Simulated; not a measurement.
Run report: C₉H₂₁Ga, single-point calculation

The run: single-point calculation of C₉H₂₁Ga (Ga(nPr)3). Method and program: RKS PBE0-D4/def2-TZVP.

The geometry comes from this level: r2SCAN-D4/def2-SVP.

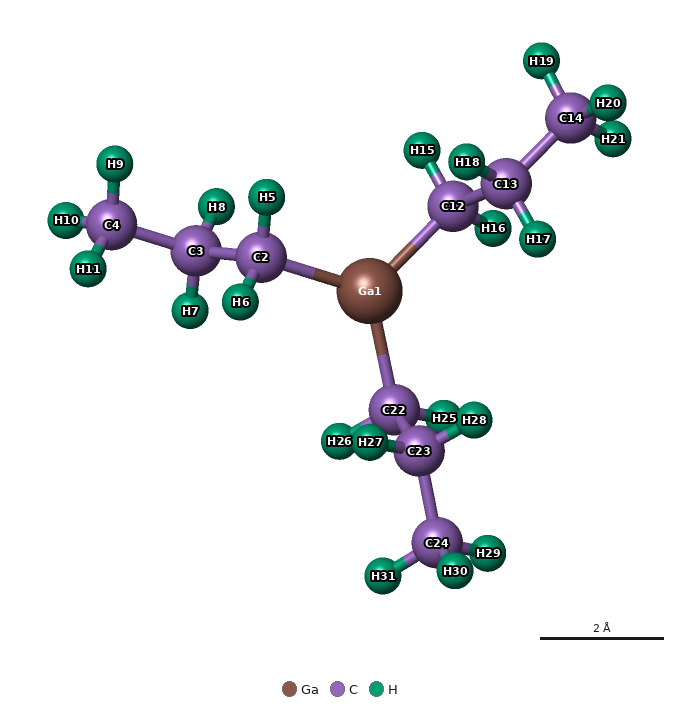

Fig. 1: The input geometry (ball-and-stick view, seen at a tilt; atoms are numbered from 1 in the order of the input). Sticks mark near contacts. Bond lengths as drawn: C–C 1.53 to 1.54 Å, C–Ga 1.98 to 1.99 Å and C–H 1.10 to 1.11 Å.

## Input
```yaml
crystal:
  periodic: [false, false, false]
  atoms:
    - {symbol: Ga, position_ang: [-0.069769, 0.055602, 0.349106]}
    - {symbol: C, position_ang: [1.914850, 0.043282, 0.288640]}
    - {symbol: C, position_ang: [2.518309, -0.080199, 1.697175]}
    - {symbol: C, position_ang: [4.046512, -0.088500, 1.700783]}
    - {symbol: H, position_ang: [2.285711, 0.968419, -0.190413]}
    - {symbol: H, position_ang: [2.269852, -0.798475, -0.335142]}
    - {symbol: H, position_ang: [2.153014, -1.004038, 2.185589]}
    - {symbol: H, position_ang: [2.163871, 0.751486, 2.336387]}
    - {symbol: H, position_ang: [4.446080, 0.839246, 1.257993]}
    - {symbol: H, position_ang: [4.454529, -0.177976, 2.721304]}
    - {symbol: H, position_ang: [4.436780, -0.931487, 1.106192]}
    - {symbol: C, position_ang: [-1.047368, 1.782730, 0.351672]}
    - {symbol: C, position_ang: [-1.306782, 2.297403, -1.073722]}
    - {symbol: C, position_ang: [-2.048169, 3.633257, -1.109945]}
    - {symbol: H, position_ang: [-0.463826, 2.538481, 0.910237]}
    - {symbol: H, position_ang: [-2.010598, 1.672166, 0.882998]}
    - {symbol: H, position_ang: [-1.889178, 1.550040, -1.646328]}
    - {symbol: H, position_ang: [-0.348650, 2.404487, -1.617831]}
    - {symbol: H, position_ang: [-1.475087, 4.414478, -0.583005]}
    - {symbol: H, position_ang: [-2.222262, 3.980631, -2.141977]}
    - {symbol: H, position_ang: [-3.028578, 3.551762, -0.611439]}
    - {symbol: C, position_ang: [-1.053035, -1.668827, 0.347162]}
    - {symbol: C, position_ang: [-1.156763, -2.283070, -1.058140]}
    - {symbol: C, position_ang: [-1.892609, -3.622264, -1.081112]}
    - {symbol: H, position_ang: [-2.066782, -1.528420, 0.765021]}
    - {symbol: H, position_ang: [-0.535077, -2.382470, 1.015992]}
    - {symbol: H, position_ang: [-0.145239, -2.421096, -1.485728]}
    - {symbol: H, position_ang: [-1.672215, -1.581198, -1.741705]}
    - {symbol: H, position_ang: [-2.920576, -3.512333, -0.696915]}
    - {symbol: H, position_ang: [-1.956272, -4.040732, -2.099397]}
    - {symbol: H, position_ang: [-1.380673, -4.362405, -0.443452]}
basis:
  gaussian: {orbitals: def2-TZVP, initial_orbitals: start.molden}
hamiltonian: {xc: pbe0, dispersion: d4}
scf: {omitted_lower_state_checks: [starts]}
output: {orbitals: {seedname: orbitals}}
```

Run as:
```bash
dft run in.yaml --threads 4 --pin off --events-out ev --progress --plain --max-ram 6963MiB
```

## Log
```
Functional definition: PBE0
  name "PBE0"
  cite "Adamo & Barone, J. Chem. Phys. 110, 6158 (1999) doi:10.1063/1.478522"
  cite "Perdew, Burke & Ernzerhof, Phys. Rev. Lett. 77, 3865 (1996) doi:10.1103/PhysRevLett.77.3865"
  parent pbe
  parameter a = 0.25
  parameter kappa = 0.804
  parameter beta = 0.06672455060314922
  exchange = (1 - a)*pbe_x(kappa = kappa, mu = beta*pi^2/3) + a*exact_x
  correlation = pbe_c(beta = beta)
these checks for a lower state are left out or cut short: starts
2957 factors; their error is unknown
mean field evaluation 1: about -62033.7429 eV, gradient 1.6e2 eV
mean field evaluation 2: about -62038.5763 eV, gradient 4.9e0 eV
mean field evaluation 4: about -62038.7650 eV, gradient 7.8e-1 eV
mean field evaluation 8: about -62038.7659 eV, gradient 2.6e-5 eV
mean field -62038.76586567 eV, -2279.8825941774 hartree, gradient 2.6e-5 eV, S^2 0.000000; 0 other end points of the search recorded, 0 dependent functions left out
reference -62038.76592262 eV, -2279.8825962704 hartree; 53, 53 occupied and 400, 400 virtual orbitals, 2957 factors
Total energy: -62039.37134095 eV, -2279.9048449838 hartree
Checks for a lower state left out: starts
```

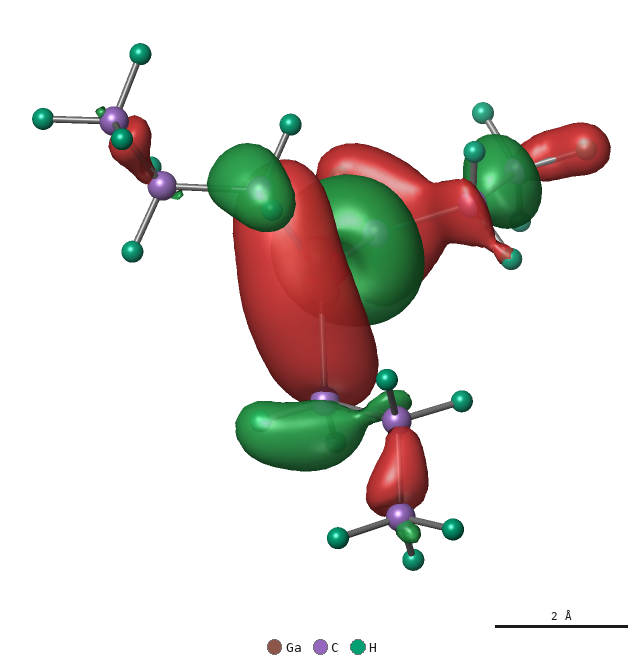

Fig. 2: The HOMO at ±0.1 Å⁻³ᐟ² (green and red are the two phases), seen at a tilt. It lies mainly on C12 (30 %), Ga1 (20 %) and C22 (10 %). Its energy is −6.83 eV.

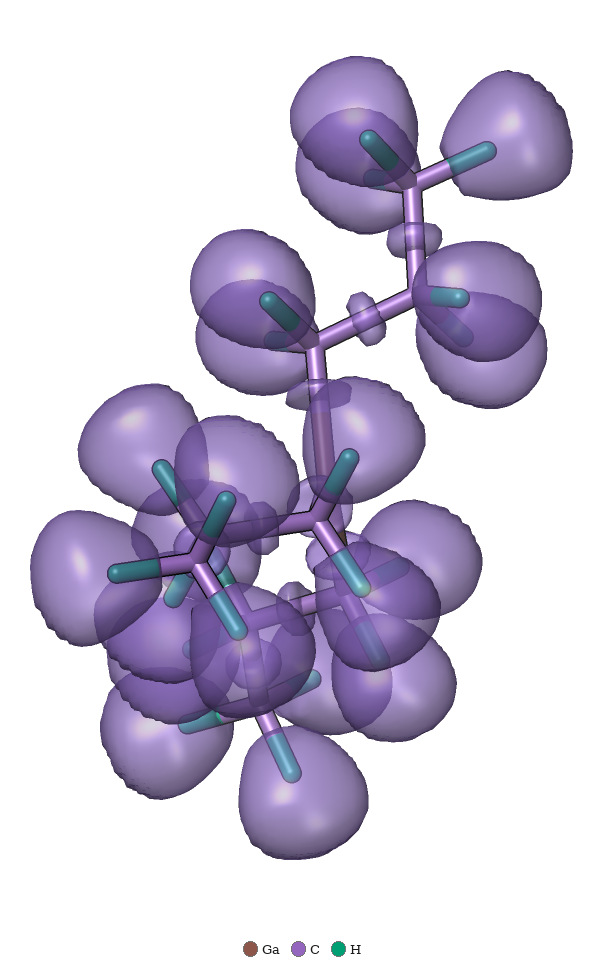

Fig. 3: Isosurface of the electron localisation function at 0.85 (purple), seen at an oblique angle. Core shells and regions of very low density are left out. C–Ga (1.98 Å): the ELF peaks at about 0.95 in the valence shell of C, 0.7 Å from its nucleus, and is about 0.55 at the midpoint.

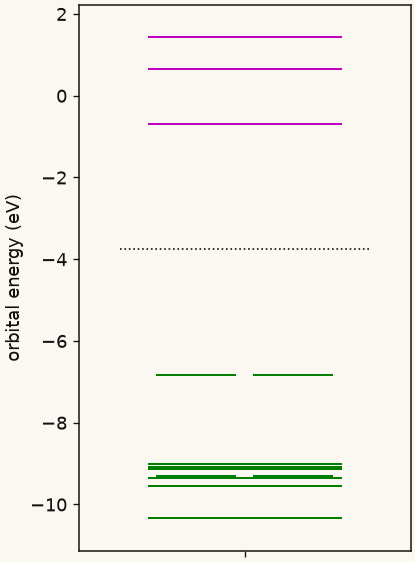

Fig. 4: Orbital energies near the frontier; the dotted line parts filled from empty levels, and levels within 0.02 eV of each other stand side by side. Highest filled −6.83 eV, lowest empty −0.69 eV, 6.14 eV apart.

## Key numbers

| quantity | value |
| --- | --- |
| outcome | converged |
| total energy | −62039.3713 eV |
| mean-field energy | −62038.7659 eV |
| dispersion energy | −0.6054 eV |
| SCF solution under orbital rotations | stable |
| HOMO | −6.83 eV |
| LUMO | −0.69 eV |
| hardware | 4 threads of Arm Neoverse V2, 23 GiB of memory available, shared host |
| wall time | 21 s (CPU time 77 s) |
| peak memory | 2.4 GiB |
